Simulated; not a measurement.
**AlH₃O (triplet): correlated methods under varied settings at distance Al1–H4 along a hydrogen transfer = 2.118 Å**

What do other methods, bases and active spaces give for AlH₃O (triplet) at this geometry, and how long do they take?

Method: the settings change from run to run; program: unnamed code, Gaussian basis.

### 1 What is computed

The geometry derives from fragments relaxed apart (PBE0/def2-TZVP) and kept rigid, so it is no stationary point. A hydrogen atom is moved between rigid fragments.

5 atoms, charge 0, spin multiplicity 3.

Atoms are counted from 1 here; the program's logs count them from 0.

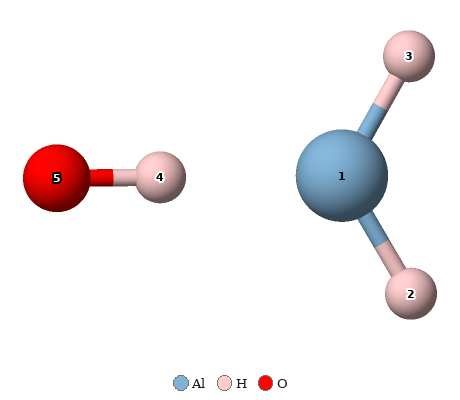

The structure; aluminium light blue, hydrogen pink, oxygen red; atoms are numbered from 1 in the order of the file.

Geometry (Å):

```xyz
5
charge 0, multiplicity 3
Al   -1.1666    0.0000    0.0000
H    -1.9596    1.3734    0.0000
H    -1.9595   -1.3734    0.0000
H     0.9514    0.0000    0.0000
O     2.1544    0.0000    0.0000
```

### 2 CISD/cc-pVDZ

in.yaml

```yaml
crystal:
  periodic: [false, false, false]
  atoms:
    - {symbol: Al, position_ang: [-1.166627, 0.000000, 0.000000]}
    - {symbol: H, position_ang: [-1.959551, 1.373384, 0.000000]}
    - {symbol: H, position_ang: [-1.959550, -1.373384, 0.000000]}
    - {symbol: H, position_ang: [0.951373, 0.000000, 0.000000]}
    - {symbol: O, position_ang: [2.154373, 0.000000, 0.000000]}
basis:
  gaussian: {orbitals: cc-pVDZ}
magnetization: {spin_polarized: false, initial_magnetization: 2}
correlation: {active_space: {ras: {orbitals: [5, 2, 34], electrons: 12, max_holes: 2, max_particles: 2}, fixed_orbitals: true}}
scf: {lower_state_search: off}
```

On the command line:

```console
> dft run in.yaml --threads 1 --pin off --events-out ev --progress --plain --max-ram 2393MiB
```

Standard output:

```text
Functional definition: HF
  name "HF"
  cite "Fock, Z. Phys. 61, 126 (1930) doi:10.1007/BF01340294"
  parent pbe
  exchange = exact_x
  correlation = 0
these checks for a lower state are left out or cut short: stability, starts, cluster_reference, orbital_swaps, neighbouring_geometries, increment
439 factors; integrals over basis functions are off by at most 1.0e-3 eV
mean field evaluation 1: about -8646.3782 eV, gradient 5.1e1 eV
mean field evaluation 2: about -8646.3937 eV, gradient 5.2e1 eV
mean field evaluation 4: about -8649.7440 eV, gradient 4.1e1 eV
mean field evaluation 8: about -8663.3329 eV, gradient 5.0e0 eV
mean field evaluation 16: about -8663.4566 eV, gradient 1.3e-3 eV
mean field -8663.45655336 eV, -318.3761560342 hartree, gradient 1.9e-6 eV, S^2 2.000000; 0 other end points of the search recorded, 0 dependent functions left out
reference -8663.45655336 eV, -318.3761560342 hartree; 13, 11 occupied and 34, 36 virtual orbitals, 439 factors
state -8670.00753253 eV, -318.6169000784 hartree
Total energy: -8670.00753253 eV, -318.6169000784 hartree
Checks for a lower state left out: stability, starts, cluster_reference, orbital_swaps, neighbouring_geometries, increment
```

Wall time 4.6 s (1 thread of Arm Neoverse V1, shared host).

From the report: 67,480 determinants.

### 3 BCCD(T) on UHF/cc-pVDZ

Changes to in.yaml since step 2:

```diff
@@ -10,4 +10,3 @@
   gaussian: {orbitals: cc-pVDZ}
-magnetization: {spin_polarized: false, initial_magnetization: 2}
-correlation: {active_space: {ras: {orbitals: [5, 2, 34], electrons: 12, max_holes: 2, max_particles: 2}, fixed_orbitals: true}}
-scf: {lower_state_search: off}
+magnetization: {spin_polarized: true, initial_magnetization: 2}
+correlation: {method: bccd_t, electrons: outside_noble_gas}
```

The command is unchanged.

Standard output, shortened:

```text
Functional definition: HF
  name "HF"
  cite "Fock, Z. Phys. 61, 126 (1930) doi:10.1007/BF01340294"
  parent pbe
[...]
439 factors; integrals over basis functions are off by at most 1.0e-3 eV
[...]
mean field -8663.77834870 eV, -318.3879817947 hartree, gradient 3.2e-6 eV, S^2 2.052664; 12 other end points of the search recorded, 0 dependent functions left out
determinant -8663.77834870 eV, -318.3879817947 hartree, with singles and doubles -8670.51994448 eV, -318.6357308701 hartree
determinant -8663.77751867 eV, -318.3879512918 hartree, with singles and doubles -8670.52186633 eV, -318.6358014967 hartree
determinant -8661.31389773 eV, -318.2974148923 hartree, with singles and doubles -8667.55054950 eV, -318.5266076172 hartree
determinant -8661.18274182 eV, -318.2925950013 hartree, with singles and doubles -8668.31791255 eV, -318.5548076892 hartree
determinant -8661.16554592 eV, -318.2919630637 hartree, with singles and doubles -8668.29720447 eV, -318.5540466812 hartree
determinant -8659.02787540 eV, -318.2134051210 hartree, with singles and doubles -8665.75504629 eV, -318.4606240914 hartree
determinant -8663.77834870 eV, -318.3879817947 hartree, with singles and doubles -8670.52142991 eV, -318.6357854587 hartree
determinant -8663.77751867 eV, -318.3879512918 hartree, with singles and doubles -8670.52306723 eV, -318.6358456290 hartree
6 core orbitals not correlated: weight in the atoms' cores, before any rotation towards them, 1.000 or more for the frozen orbitals, at most 0.000 for the correlated occupied ones
reference -8663.77751867 eV, -318.3879512918 hartree; 7, 5 occupied and 34, 36 virtual orbitals, 439 factors
second order -5.72263240 eV of doubles, -0.00000000 eV of singles
cycle   1  -6.73699812 eV  change    8.6e-3 eV  update   5.7e-3
[...]
cycle   9  -6.73650153 eV  change    8.2e-7 eV  update   5.6e-6
perturbative correction -0.11532499 eV, -0.0042381153 hartree
Total energy: -8670.62934519 eV, -318.6397512719 hartree
```

It took 11 s on 1 thread of Arm Neoverse V1, shared host.

From the report: ⟨S²⟩ of the determinant 2.053 (pure triplet: 2.00); correlation -6.8518 eV; largest double amplitude 0.05.

### 4 MP2 on UHF/cc-pVDZ

Changes to in.yaml since step 3:

```diff
@@ -9,4 +9,4 @@
 basis:
-  gaussian: {orbitals: cc-pVDZ}
+  gaussian: {orbitals: cc-pVDZ, point_charges: [{charge: -0.50, position_ang: [5.329, 0.651, 0.406]}]}
 magnetization: {spin_polarized: true, initial_magnetization: 2}
-correlation: {method: bccd_t, electrons: outside_noble_gas}
+correlation: {method: mp2, electrons: valence}
```

Same command.

Standard output, shortened:

```text
Functional definition: HF
  name "HF"
  cite "Fock, Z. Phys. 61, 126 (1930) doi:10.1007/BF01340294"
  parent pbe
[...]
439 factors; integrals over basis functions are off by at most 1.0e-3 eV
[...]
mean field -8663.59000328 eV, -318.3810602283 hartree, gradient 7.8e-9 eV, S^2 2.064080; 6 other end points of the search recorded, 0 dependent functions left out
6 core orbitals not correlated: weight in the atoms' cores, before any rotation towards them, 1.000 or more for the frozen orbitals, at most 0.000 for the correlated occupied ones
reference -8663.59000328 eV, -318.3810602283 hartree; 7, 5 occupied and 34, 36 virtual orbitals, 439 factors
second order -5.69632802 eV of doubles, -0.00000000 eV of singles
Total energy: -8669.28633130 eV, -318.5903964218 hartree
```

Run time: 2 s. Hardware: 1 thread of Arm Neoverse V1, shared host.

From the report: ⟨S²⟩ of the determinant 2.064 (pure triplet: 2.00).

### 5 BCCD(T) on UHF/6-31G*

Changes to in.yaml since step 4:

```diff
@@ -9,4 +9,4 @@
 basis:
-  gaussian: {orbitals: cc-pVDZ, point_charges: [{charge: -0.50, position_ang: [5.329, 0.651, 0.406]}]}
+  gaussian: {orbitals: "6-31G*", point_charges: [{charge: 0.50, position_ang: [6.687, 0.848, 0.827]}]}
 magnetization: {spin_polarized: true, initial_magnetization: 2}
-correlation: {method: mp2, electrons: valence}
+correlation: {method: bccd_t, electrons: all}
```

The command is unchanged.

Standard output, shortened:

```text
Functional definition: HF
  name "HF"
  cite "Fock, Z. Phys. 61, 126 (1930) doi:10.1007/BF01340294"
  parent pbe
[...]
386 factors; integrals over basis functions are off by at most 9.2e-4 eV
[...]
mean field -8663.20789528 eV, -318.3670180185 hartree, gradient 3.3e-9 eV, S^2 2.049425; 14 other end points of the search recorded, 0 dependent functions left out
determinant -8663.20789528 eV, -318.3670180185 hartree, with singles and doubles -8669.40917334 eV, -318.5949107835 hartree
determinant -8663.20341775 eV, -318.3668534723 hartree, with singles and doubles -8669.40636362 eV, -318.5948075284 hartree
determinant -8660.45075971 eV, -318.2656951549 hartree, with singles and doubles -8665.99916768 eV, -318.4695953869 hartree
determinant -8660.40087690 eV, -318.2638619956 hartree, with singles and doubles -8667.08326534 eV, -318.5094352410 hartree
determinant -8660.38742331 eV, -318.2633675853 hartree, with singles and doubles -8667.06718666 eV, -318.5088443606 hartree
determinant -8663.20789528 eV, -318.3670180185 hartree, with singles and doubles -8669.41075716 eV, -318.5949689878 hartree
determinant -8663.20341775 eV, -318.3668534723 hartree, with singles and doubles -8669.40761597 eV, -318.5948535513 hartree
reference -8663.20789528 eV, -318.3670180185 hartree; 13, 11 occupied and 27, 29 virtual orbitals, 386 factors
second order -5.28865310 eV of doubles, -0.00000000 eV of singles
cycle   1  -6.19595475 eV  change    6.9e-3 eV  update   6.2e-3
[...]
cycle   8  -6.19512522 eV  change   -1.6e-6 eV  update   2.1e-5
perturbative correction -0.10199414 eV, -0.0037482155 hartree
Total energy: -8669.50501465 eV, -318.5984328867 hartree
```

It took 20 s on 1 thread of Arm Neoverse V1, shared host.

From the report: ⟨S²⟩ of the determinant 2.049 (pure triplet: 2.00); correlation -6.2971 eV; largest double amplitude 0.05.

### 6 The runs in one table

Where basis and cores are those of an earlier UCCSDT(Q)/cc-pVDZ run (-8670.6632 eV), and the state is the same kind, the miss against it is given.

| level | correlated | functions | energy (eV) | from UCCSDT(Q) (meV) | time |
| --- | --- | --- | --- | --- | --- |
| CISD/cc-pVDZ | outside noble gas | 47 | -8670.0075 | 655.7 | 4.6 s |
| BCCD(T) on UHF/cc-pVDZ | outside noble gas | 47 | -8670.6293 | 33.8 | 11 s |
| MP2 on UHF/cc-pVDZ (beside a point charge) | valence | 47 | -8669.2863 |  | 2 s |
| BCCD(T) on UHF/6-31G* (beside a point charge) | all | 40 | -8669.5050 |  | 20 s |

### 7 What came out

| quantity | value |
| --- | --- |
| runs | 4 |
| quickest | MP2 on UHF/cc-pVDZ (beside a point charge), 2 s |
| slowest | BCCD(T) on UHF/6-31G* (beside a point charge), 20 s |

**Reading.** Total energies in different bases, with other cores or another treatment of relativity can't be set against each other. BCCD(T) on UHF/6-31G* (beside a point charge) took 10 times as long as MP2 on UHF/cc-pVDZ (beside a point charge); the jobs differ in more than the method. Among the correlated runs with a miss given, it spans +34 to +656 meV.
